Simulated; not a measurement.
# CH₄Si (singlet): PBE, r2SCAN, PBE0, B3LYP, r2SCANh over a scan of the distance Si1–C2, cc-pVTZ, part 2 of 3

Gaussian basis; cc-pVTZ, all electrons in the functionals. The steps go on from the part before.

## (13) r2SCAN, 4.999 Å

Contents of in.yaml:

```yaml
crystal:
  periodic: [false, false, false]
  atoms:
    - {symbol: Si, position_ang: [0.000000, 0.110769, 1.447278]}
    - {symbol: C, position_ang: [0.000000, -0.322787, -3.532885]}
    - {symbol: H, position_ang: [0.000000, 1.428546, 2.148107]}
    - {symbol: H, position_ang: [1.215343, -0.654959, 1.847918]}
    - {symbol: H, position_ang: [-1.215343, -0.654959, 1.847918]}
    - {symbol: H, position_ang: [0.000000, 0.641229, -4.073114]}
basis:
  gaussian: {orbitals: cc-pVTZ}
magnetization: {spin_polarized: true, initial_magnetization: 0}
hamiltonian: {xc: {name: r2SCAN}}
```

On the command line:

```
$ dft run in.yaml --threads 2 --pin off --events-out ev --progress --plain --max-ram 24576MiB --backend cuda --devices 0, --max-vram 18GiB
```

The program printed, shortened:

```text
Functional definition: r2SCAN
  name "r2SCAN"
  cite "Furness, Kaplan, Ning, Perdew & Sun, J. Phys. Chem. Lett. 11, 8208 (2020) doi:10.1021/acs.jpclett.0c02405"
  cite "Furness, Kaplan, Ning, Perdew & Sun, J. Phys. Chem. Lett. 11, 9248 (2020) doi:10.1021/acs.jpclett.0c03077"
  parent r2scan
[...]
679 factors; their error is unknown
[...]
mean field -8970.89381088 eV, -329.6742668598 hartree, gradient 5.3e-6 eV, S^2 1.333765; 15 other end points of the search recorded, 0 dependent functions left out
reference -8970.89382633 eV, -329.6742674273 hartree; 12, 12 occupied and 108, 108 virtual orbitals, 679 factors
Total energy: -8970.89382633 eV, -329.6742674273 hartree
```

Run time: 15 s. Hardware: 1 × H100 (card shared with other runs) with 2 threads of AMD EPYC 7R13, shared host; peak host memory 0.81 GiB.

From the report: ⟨S²⟩ of the determinant 1.334 (pure singlet: 0.00). The determinant of r2SCAN (⟨S²⟩ 1.33) is far from a pure spin state, so its energy mixes those of several spin states; that is harmless only where they are near-degenerate.

From 1.868 Å: +3.779 eV.

## (14) PBE0, 1.701 Å

Contents of in.yaml:

```yaml
crystal:
  periodic: [false, false, false]
  atoms:
    - {symbol: Si, position_ang: [0.000000, 0.026384, 0.477968]}
    - {symbol: C, position_ang: [0.000000, -0.121141, -1.216623]}
    - {symbol: H, position_ang: [0.000000, 1.344161, 1.178797]}
    - {symbol: H, position_ang: [1.215343, -0.739344, 0.878608]}
    - {symbol: H, position_ang: [-1.215343, -0.739344, 0.878608]}
    - {symbol: H, position_ang: [0.000000, 0.842875, -1.756852]}
basis:
  gaussian: {orbitals: cc-pVTZ}
magnetization: {spin_polarized: true, initial_magnetization: 0}
hamiltonian: {xc: {name: PBE0}}
output: {orbitals: {seedname: orbitals}}
```

Same command.

The program printed, shortened:

```text
Functional definition: PBE0
  name "PBE0"
  cite "Adamo & Barone, J. Chem. Phys. 110, 6158 (1999) doi:10.1063/1.478522"
  cite "Perdew, Burke & Ernzerhof, Phys. Rev. Lett. 77, 3865 (1996) doi:10.1103/PhysRevLett.77.3865"
  parent pbe
[...]
697 factors; their error is unknown
[...]
mean field -8970.86839714 eV, -329.6733329218 hartree, gradient 1.4e-5 eV, S^2 0.781166; 4 other end points of the search recorded, 0 dependent functions left out
reference -8970.86842255 eV, -329.6733338557 hartree; 12, 12 occupied and 108, 108 virtual orbitals, 697 factors
Total energy: -8970.86842255 eV, -329.6733338557 hartree
```

It took 17 s on 1 × H100 (card shared with other runs) with 2 threads of AMD EPYC 7R13, shared host; peak host memory 0.79 GiB.

From the report: ⟨S²⟩ of the determinant 0.781 (pure singlet: 0.00). The determinant of PBE0 (⟨S²⟩ 0.78) is far from a pure spin state, so its energy mixes those of several spin states; that is harmless only where they are near-degenerate.

## (15) PBE0, 1.868 Å

Contents of in.yaml:

```yaml
crystal:
  periodic: [false, false, false]
  atoms:
    - {symbol: Si, position_ang: [0.000000, 0.030650, 0.526970]}
    - {symbol: C, position_ang: [0.000000, -0.131335, -1.333717]}
    - {symbol: H, position_ang: [0.000000, 1.348427, 1.227799]}
    - {symbol: H, position_ang: [1.215343, -0.735078, 0.927610]}
    - {symbol: H, position_ang: [-1.215343, -0.735078, 0.927610]}
    - {symbol: H, position_ang: [0.000000, 0.832681, -1.873946]}
basis:
  gaussian: {orbitals: cc-pVTZ}
magnetization: {spin_polarized: true, initial_magnetization: 0}
hamiltonian: {xc: {name: PBE0}}
output: {orbitals: {seedname: orbitals}}
```

Launched as before.

The program printed, shortened:

```text
Functional definition: PBE0
  name "PBE0"
  cite "Adamo & Barone, J. Chem. Phys. 110, 6158 (1999) doi:10.1063/1.478522"
  cite "Perdew, Burke & Ernzerhof, Phys. Rev. Lett. 77, 3865 (1996) doi:10.1103/PhysRevLett.77.3865"
  parent pbe
[...]
697 factors; their error is unknown
[...]
mean field -8971.19861836 eV, -329.6854683278 hartree, gradient 2.9e-5 eV, S^2 0.769299; 4 other end points of the search recorded, 0 dependent functions left out
reference -8971.19864429 eV, -329.6854692807 hartree; 12, 12 occupied and 108, 108 virtual orbitals, 697 factors
Total energy: -8971.19864429 eV, -329.6854692807 hartree
```

It took 7 s on 1 × H100 (card shared with other runs) with 2 threads of AMD EPYC 7R13, shared host; peak host memory 0.79 GiB.

From the report: ⟨S²⟩ of the determinant 0.769 (pure singlet: 0.00). The determinant of PBE0 (⟨S²⟩ 0.77) is far from a pure spin state, so its energy mixes those of several spin states; that is harmless only where they are near-degenerate.

## (16) PBE0, 2.004 Å

Contents of in.yaml:

```yaml
crystal:
  periodic: [false, false, false]
  atoms:
    - {symbol: Si, position_ang: [0.000000, 0.034137, 0.567022]}
    - {symbol: C, position_ang: [0.000000, -0.139667, -1.429427]}
    - {symbol: H, position_ang: [0.000000, 1.351914, 1.267851]}
    - {symbol: H, position_ang: [1.215343, -0.731591, 0.967662]}
    - {symbol: H, position_ang: [-1.215343, -0.731591, 0.967662]}
    - {symbol: H, position_ang: [0.000000, 0.824349, -1.969656]}
basis:
  gaussian: {orbitals: cc-pVTZ}
magnetization: {spin_polarized: true, initial_magnetization: 0}
hamiltonian: {xc: {name: PBE0}}
output: {forces: true, orbitals: {seedname: orbitals}}
```

Launched as before.

The program printed, shortened:

```text
Functional definition: PBE0
  name "PBE0"
  cite "Adamo & Barone, J. Chem. Phys. 110, 6158 (1999) doi:10.1063/1.478522"
  cite "Perdew, Burke & Ernzerhof, Phys. Rev. Lett. 77, 3865 (1996) doi:10.1103/PhysRevLett.77.3865"
  parent pbe
[...]
697 factors; their error is unknown
[...]
mean field -8971.06902078 eV, -329.6807057046 hartree, gradient 3.0e-5 eV, S^2 0.759514; 4 other end points of the search recorded, 0 dependent functions left out
[...]
Atom 2 at     0.000000     1.351914     1.267851 Å, force    -0.000000     0.095800    -0.293734 eV/Å
Atom 3 at     1.215343    -0.731591     0.967662 Å, force    -0.026681     0.064347     0.114774 eV/Å
Atom 4 at    -1.215343    -0.731591     0.967662 Å, force     0.026681     0.064347     0.114774 eV/Å
Atom 5 at     0.000000     0.824349    -1.969656 Å, force     0.000000    -0.301126    -0.259643 eV/Å
Dipole moment:     0.000000     0.247203     0.081940 e Å
```

It took 10 s on 1 × H100 (card shared with other runs) with 2 threads of AMD EPYC 7R13, shared host; peak host memory 0.8 GiB.

From the report: ⟨S²⟩ of the determinant 0.760 (pure singlet: 0.00). The determinant of PBE0 (⟨S²⟩ 0.76) is far from a pure spin state, so its energy mixes those of several spin states; that is harmless only where they are near-degenerate.

From 1.868 Å: +0.130 eV.

## (17) PBE0, 2.536 Å

Contents of in.yaml:

```yaml
crystal:
  periodic: [false, false, false]
  atoms:
    - {symbol: Si, position_ang: [0.000000, 0.047749, 0.723382]}
    - {symbol: C, position_ang: [0.000000, -0.172194, -1.803063]}
    - {symbol: H, position_ang: [0.000000, 1.365526, 1.424211]}
    - {symbol: H, position_ang: [1.215343, -0.717979, 1.124022]}
    - {symbol: H, position_ang: [-1.215343, -0.717979, 1.124022]}
    - {symbol: H, position_ang: [0.000000, 0.791822, -2.343292]}
basis:
  gaussian: {orbitals: cc-pVTZ}
magnetization: {spin_polarized: true, initial_magnetization: 0}
hamiltonian: {xc: {name: PBE0}}
output: {orbitals: {seedname: orbitals}}
```

Same command.

The program printed, shortened:

```text
Functional definition: PBE0
  name "PBE0"
  cite "Adamo & Barone, J. Chem. Phys. 110, 6158 (1999) doi:10.1063/1.478522"
  cite "Perdew, Burke & Ernzerhof, Phys. Rev. Lett. 77, 3865 (1996) doi:10.1103/PhysRevLett.77.3865"
  parent pbe
[...]
697 factors; their error is unknown
[...]
mean field -8969.55803720 eV, -329.6251780824 hartree, gradient 3.8e-5 eV, S^2 0.715226; 4 other end points of the search recorded, 0 dependent functions left out
reference -8969.55806508 eV, -329.6251791067 hartree; 12, 12 occupied and 108, 108 virtual orbitals, 697 factors
Total energy: -8969.55806508 eV, -329.6251791067 hartree
```

Run time: 9 s. Hardware: 1 × H100 (card shared with other runs) with 2 threads of AMD EPYC 7R13, shared host; peak host memory 0.79 GiB.

From the report: ⟨S²⟩ of the determinant 0.715 (pure singlet: 0.00). The determinant of PBE0 (⟨S²⟩ 0.72) is far from a pure spin state, so its energy mixes those of several spin states; that is harmless only where they are near-degenerate.

From 1.868 Å: +1.641 eV.

## (18) PBE0, 3.455 Å

Contents of in.yaml:

```yaml
crystal:
  periodic: [false, false, false]
  atoms:
    - {symbol: Si, position_ang: [0.000000, 0.071263, 0.993484]}
    - {symbol: C, position_ang: [0.000000, -0.228384, -2.448498]}
    - {symbol: H, position_ang: [0.000000, 1.389040, 1.694313]}
    - {symbol: H, position_ang: [1.215343, -0.694465, 1.394124]}
    - {symbol: H, position_ang: [-1.215343, -0.694465, 1.394124]}
    - {symbol: H, position_ang: [0.000000, 0.735632, -2.988727]}
basis:
  gaussian: {orbitals: cc-pVTZ}
magnetization: {spin_polarized: true, initial_magnetization: 0}
hamiltonian: {xc: {name: PBE0}}
output: {orbitals: {seedname: orbitals}}
```

Launched as before.

The program printed, shortened:

```text
Functional definition: PBE0
  name "PBE0"
  cite "Adamo & Barone, J. Chem. Phys. 110, 6158 (1999) doi:10.1063/1.478522"
  cite "Perdew, Burke & Ernzerhof, Phys. Rev. Lett. 77, 3865 (1996) doi:10.1103/PhysRevLett.77.3865"
  parent pbe
[...]
697 factors; their error is unknown
[...]
mean field -8967.74696216 eV, -329.5586223023 hartree, gradient 5.9e-6 eV, S^2 1.090424; 10 other end points of the search recorded, 0 dependent functions left out
reference -8967.74699252 eV, -329.5586234179 hartree; 12, 12 occupied and 108, 108 virtual orbitals, 697 factors
Total energy: -8967.74699252 eV, -329.5586234179 hartree
```

It took 13 s on 1 × H100 (card shared with other runs) with 2 threads of AMD EPYC 7R13, shared host; peak host memory 0.79 GiB.

From the report: ⟨S²⟩ of the determinant 1.090 (pure singlet: 0.00). The determinant of PBE0 (⟨S²⟩ 1.09) is far from a pure spin state, so its energy mixes those of several spin states; that is harmless only where they are near-degenerate.

From 1.868 Å: +3.452 eV.

## (19) PBE0, 4.999 Å

Contents of in.yaml:

```yaml
crystal:
  periodic: [false, false, false]
  atoms:
    - {symbol: Si, position_ang: [0.000000, 0.110769, 1.447278]}
    - {symbol: C, position_ang: [0.000000, -0.322787, -3.532885]}
    - {symbol: H, position_ang: [0.000000, 1.428546, 2.148107]}
    - {symbol: H, position_ang: [1.215343, -0.654959, 1.847918]}
    - {symbol: H, position_ang: [-1.215343, -0.654959, 1.847918]}
    - {symbol: H, position_ang: [0.000000, 0.641229, -4.073114]}
basis:
  gaussian: {orbitals: cc-pVTZ}
magnetization: {spin_polarized: true, initial_magnetization: 0}
hamiltonian: {xc: {name: PBE0}}
output: {orbitals: {seedname: orbitals}}
```

The command is unchanged.

The program printed, shortened:

```text
Functional definition: PBE0
  name "PBE0"
  cite "Adamo & Barone, J. Chem. Phys. 110, 6158 (1999) doi:10.1063/1.478522"
  cite "Perdew, Burke & Ernzerhof, Phys. Rev. Lett. 77, 3865 (1996) doi:10.1103/PhysRevLett.77.3865"
  parent pbe
[...]
697 factors; their error is unknown
[...]
mean field -8967.48755168 eV, -329.5490891430 hartree, gradient 8.0e-6 eV, S^2 1.154296; 13 other end points of the search recorded, 0 dependent functions left out
reference -8967.48758529 eV, -329.5490903779 hartree; 12, 12 occupied and 108, 108 virtual orbitals, 697 factors
Total energy: -8967.48758529 eV, -329.5490903779 hartree
```

Run time: 9 s. Hardware: 1 × H100 (card shared with other runs) with 2 threads of AMD EPYC 7R13, shared host; peak host memory 0.8 GiB.

From the report: ⟨S²⟩ of the determinant 1.154 (pure singlet: 0.00). The determinant of PBE0 (⟨S²⟩ 1.15) is far from a pure spin state, so its energy mixes those of several spin states; that is harmless only where they are near-degenerate.

From 1.868 Å: +3.711 eV.

The fields below are evaluated on a grid from the run's orbitals.

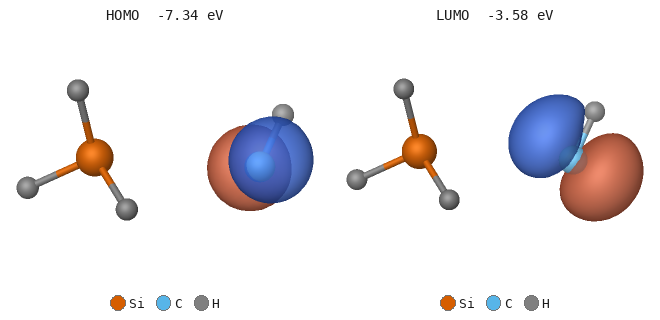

PBE0/cc-pVTZ orbitals (alpha spin) near the gap, drawn at the value that encloses 70 % of each; the two colours are the two signs.

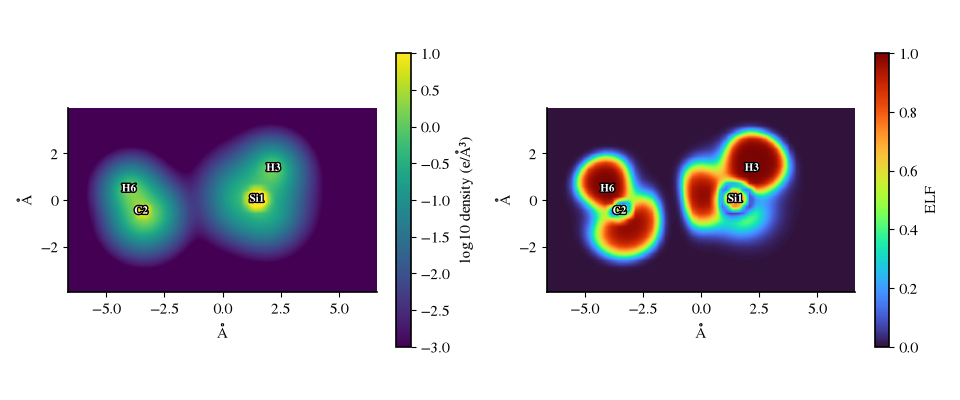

Density (left) and ELF (right) in a plane through or near 4 of the atoms.

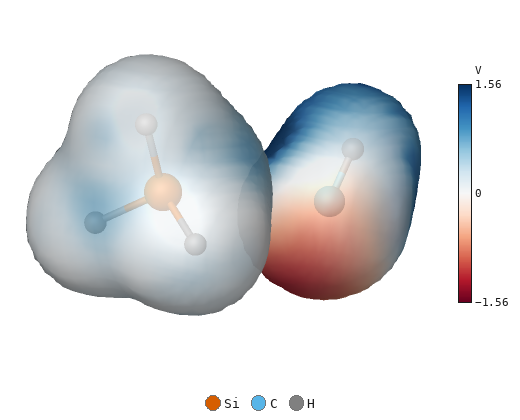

The potential that a unit positive charge feels on the 0.002 e/bohr³ surface, from -1.14 to 1.56 V.

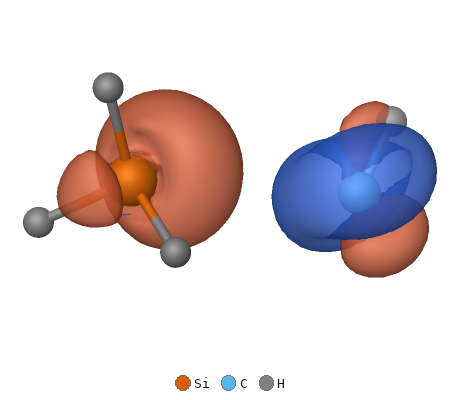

Spin density at ±0.05 e/Å³ (alpha excess blue, beta excess red).

## (20) B3LYP, 1.701 Å

Contents of in.yaml:

```yaml
crystal:
  periodic: [false, false, false]
  atoms:
    - {symbol: Si, position_ang: [0.000000, 0.026384, 0.477968]}
    - {symbol: C, position_ang: [0.000000, -0.121141, -1.216623]}
    - {symbol: H, position_ang: [0.000000, 1.344161, 1.178797]}
    - {symbol: H, position_ang: [1.215343, -0.739344, 0.878608]}
    - {symbol: H, position_ang: [-1.215343, -0.739344, 0.878608]}
    - {symbol: H, position_ang: [0.000000, 0.842875, -1.756852]}
basis:
  gaussian: {orbitals: cc-pVTZ}
magnetization: {spin_polarized: true, initial_magnetization: 0}
hamiltonian: {xc: {name: B3LYP}}
```

Launched as before.

The program printed, shortened:

```text
Functional definition: B3LYP
  name "B3LYP"
  cite "Stephens, Devlin, Chabalowski & Frisch, J. Phys. Chem. 98, 11623 (1994) doi:10.1021/j100096a001"
  cite "Becke, Phys. Rev. A 38, 3098 (1988) doi:10.1103/PhysRevA.38.3098"
  cite "Lee, Yang & Parr, Phys. Rev. B 37, 785 (1988) doi:10.1103/PhysRevB.37.785"
  cite "Vosko, Wilk & Nusair, Can. J. Phys. 58, 1200 (1980) doi:10.1139/p80-159"
[...]
688 factors; their error is unknown
[...]
mean field -8976.45952853 eV, -329.8788032106 hartree, gradient 2.5e-5 eV, S^2 0.724250; 4 other end points of the search recorded, 0 dependent functions left out
reference -8976.45974596 eV, -329.8788112012 hartree; 12, 12 occupied and 108, 108 virtual orbitals, 688 factors
Total energy: -8976.45974596 eV, -329.8788112012 hartree
```

Wall time 17 s (1 × H100 (card shared with other runs) with 2 threads of AMD EPYC 7R13, shared host); peak host memory 0.78 GiB.

From the report: ⟨S²⟩ of the determinant 0.724 (pure singlet: 0.00). The determinant of B3LYP (⟨S²⟩ 0.72) is far from a pure spin state, so its energy mixes those of several spin states; that is harmless only where they are near-degenerate.

## (21) B3LYP, 1.868 Å

Contents of in.yaml:

```yaml
crystal:
  periodic: [false, false, false]
  atoms:
    - {symbol: Si, position_ang: [0.000000, 0.030650, 0.526970]}
    - {symbol: C, position_ang: [0.000000, -0.131335, -1.333717]}
    - {symbol: H, position_ang: [0.000000, 1.348427, 1.227799]}
    - {symbol: H, position_ang: [1.215343, -0.735078, 0.927610]}
    - {symbol: H, position_ang: [-1.215343, -0.735078, 0.927610]}
    - {symbol: H, position_ang: [0.000000, 0.832681, -1.873946]}
basis:
  gaussian: {orbitals: cc-pVTZ}
magnetization: {spin_polarized: true, initial_magnetization: 0}
hamiltonian: {xc: {name: B3LYP}}
```

The command is unchanged.

The program printed, shortened:

```text
Functional definition: B3LYP
  name "B3LYP"
  cite "Stephens, Devlin, Chabalowski & Frisch, J. Phys. Chem. 98, 11623 (1994) doi:10.1021/j100096a001"
  cite "Becke, Phys. Rev. A 38, 3098 (1988) doi:10.1103/PhysRevA.38.3098"
  cite "Lee, Yang & Parr, Phys. Rev. B 37, 785 (1988) doi:10.1103/PhysRevB.37.785"
  cite "Vosko, Wilk & Nusair, Can. J. Phys. 58, 1200 (1980) doi:10.1139/p80-159"
[...]
688 factors; their error is unknown
[...]
mean field -8976.79794289 eV, -329.8912397090 hartree, gradient 3.1e-5 eV, S^2 0.710437; 4 other end points of the search recorded, 0 dependent functions left out
reference -8976.79816449 eV, -329.8912478525 hartree; 12, 12 occupied and 108, 108 virtual orbitals, 688 factors
Total energy: -8976.79816449 eV, -329.8912478525 hartree
```

It took 10 s on 1 × H100 (card shared with other runs) with 2 threads of AMD EPYC 7R13, shared host; peak host memory 0.78 GiB.

From the report: ⟨S²⟩ of the determinant 0.710 (pure singlet: 0.00). The determinant of B3LYP (⟨S²⟩ 0.71) is far from a pure spin state, so its energy mixes those of several spin states; that is harmless only where they are near-degenerate.

## (22) B3LYP, 2.004 Å

Contents of in.yaml:

```yaml
crystal:
  periodic: [false, false, false]
  atoms:
    - {symbol: Si, position_ang: [0.000000, 0.034137, 0.567022]}
    - {symbol: C, position_ang: [0.000000, -0.139667, -1.429427]}
    - {symbol: H, position_ang: [0.000000, 1.351914, 1.267851]}
    - {symbol: H, position_ang: [1.215343, -0.731591, 0.967662]}
    - {symbol: H, position_ang: [-1.215343, -0.731591, 0.967662]}
    - {symbol: H, position_ang: [0.000000, 0.824349, -1.969656]}
basis:
  gaussian: {orbitals: cc-pVTZ}
magnetization: {spin_polarized: true, initial_magnetization: 0}
hamiltonian: {xc: {name: B3LYP}}
```

Same command.

The program printed, shortened:

```text
Functional definition: B3LYP
  name "B3LYP"
  cite "Stephens, Devlin, Chabalowski & Frisch, J. Phys. Chem. 98, 11623 (1994) doi:10.1021/j100096a001"
  cite "Becke, Phys. Rev. A 38, 3098 (1988) doi:10.1103/PhysRevA.38.3098"
  cite "Lee, Yang & Parr, Phys. Rev. B 37, 785 (1988) doi:10.1103/PhysRevB.37.785"
  cite "Vosko, Wilk & Nusair, Can. J. Phys. 58, 1200 (1980) doi:10.1139/p80-159"
[...]
688 factors; their error is unknown
[...]
mean field -8976.68330466 eV, -329.8870268318 hartree, gradient 3.2e-5 eV, S^2 0.699803; 4 other end points of the search recorded, 0 dependent functions left out
reference -8976.68352972 eV, -329.8870351027 hartree; 12, 12 occupied and 108, 108 virtual orbitals, 688 factors
Total energy: -8976.68352972 eV, -329.8870351027 hartree
```

Wall time 9 s (1 × H100 (card shared with other runs) with 2 threads of AMD EPYC 7R13, shared host); peak host memory 0.79 GiB.

From the report: ⟨S²⟩ of the determinant 0.700 (pure singlet: 0.00). The determinant of B3LYP (⟨S²⟩ 0.70) is far from a pure spin state, so its energy mixes those of several spin states; that is harmless only where they are near-degenerate.

From 1.868 Å: +0.115 eV.

## (23) B3LYP, 2.536 Å

Contents of in.yaml:

```yaml
crystal:
  periodic: [false, false, false]
  atoms:
    - {symbol: Si, position_ang: [0.000000, 0.047749, 0.723382]}
    - {symbol: C, position_ang: [0.000000, -0.172194, -1.803063]}
    - {symbol: H, position_ang: [0.000000, 1.365526, 1.424211]}
    - {symbol: H, position_ang: [1.215343, -0.717979, 1.124022]}
    - {symbol: H, position_ang: [-1.215343, -0.717979, 1.124022]}
    - {symbol: H, position_ang: [0.000000, 0.791822, -2.343292]}
basis:
  gaussian: {orbitals: cc-pVTZ}
magnetization: {spin_polarized: true, initial_magnetization: 0}
hamiltonian: {xc: {name: B3LYP}}
```

Launched as before.

The program printed, shortened:

```text
Functional definition: B3LYP
  name "B3LYP"
  cite "Stephens, Devlin, Chabalowski & Frisch, J. Phys. Chem. 98, 11623 (1994) doi:10.1021/j100096a001"
  cite "Becke, Phys. Rev. A 38, 3098 (1988) doi:10.1103/PhysRevA.38.3098"
  cite "Lee, Yang & Parr, Phys. Rev. B 37, 785 (1988) doi:10.1103/PhysRevB.37.785"
  cite "Vosko, Wilk & Nusair, Can. J. Phys. 58, 1200 (1980) doi:10.1139/p80-159"
[...]
688 factors; their error is unknown
[...]
mean field -8975.27120879 eV, -329.8351332658 hartree, gradient 2.2e-5 eV, S^2 0.653332; 4 other end points of the search recorded, 0 dependent functions left out
reference -8975.27144597 eV, -329.8351419818 hartree; 12, 12 occupied and 108, 108 virtual orbitals, 688 factors
Total energy: -8975.27144597 eV, -329.8351419818 hartree
```

Run time: 12 s. Hardware: 1 × H100 (card shared with other runs) with 2 threads of AMD EPYC 7R13, shared host; peak host memory 0.79 GiB.

From the report: ⟨S²⟩ of the determinant 0.653 (pure singlet: 0.00). The determinant of B3LYP (⟨S²⟩ 0.65) is far from a pure spin state, so its energy mixes those of several spin states; that is harmless only where they are near-degenerate.

From 1.868 Å: +1.527 eV.

## (24) B3LYP, 3.455 Å

Contents of in.yaml:

```yaml
crystal:
  periodic: [false, false, false]
  atoms:
    - {symbol: Si, position_ang: [0.000000, 0.071263, 0.993484]}
    - {symbol: C, position_ang: [0.000000, -0.228384, -2.448498]}
    - {symbol: H, position_ang: [0.000000, 1.389040, 1.694313]}
    - {symbol: H, position_ang: [1.215343, -0.694465, 1.394124]}
    - {symbol: H, position_ang: [-1.215343, -0.694465, 1.394124]}
    - {symbol: H, position_ang: [0.000000, 0.735632, -2.988727]}
basis:
  gaussian: {orbitals: cc-pVTZ}
magnetization: {spin_polarized: true, initial_magnetization: 0}
hamiltonian: {xc: {name: B3LYP}}
```

Launched as before.

The program printed, shortened:

```text
Functional definition: B3LYP
  name "B3LYP"
  cite "Stephens, Devlin, Chabalowski & Frisch, J. Phys. Chem. 98, 11623 (1994) doi:10.1021/j100096a001"
  cite "Becke, Phys. Rev. A 38, 3098 (1988) doi:10.1103/PhysRevA.38.3098"
  cite "Lee, Yang & Parr, Phys. Rev. B 37, 785 (1988) doi:10.1103/PhysRevB.37.785"
  cite "Vosko, Wilk & Nusair, Can. J. Phys. 58, 1200 (1980) doi:10.1139/p80-159"
[...]
688 factors; their error is unknown
[...]
mean field -8973.52651658 eV, -329.7710170095 hartree, gradient 5.5e-6 eV, S^2 0.976811; 11 other end points of the search recorded, 0 dependent functions left out
reference -8973.52677439 eV, -329.7710264839 hartree; 12, 12 occupied and 108, 108 virtual orbitals, 688 factors
Total energy: -8973.52677439 eV, -329.7710264839 hartree
```

It took 4.9 s on 1 × H100 (card shared with other runs) with 2 threads of AMD EPYC 7R13, shared host; peak host memory 0.8 GiB.

From the report: ⟨S²⟩ of the determinant 0.977 (pure singlet: 0.00). The determinant of B3LYP (⟨S²⟩ 0.98) is far from a pure spin state, so its energy mixes those of several spin states; that is harmless only where they are near-degenerate.

From 1.868 Å: +3.271 eV.

[end of part 2 of 3]
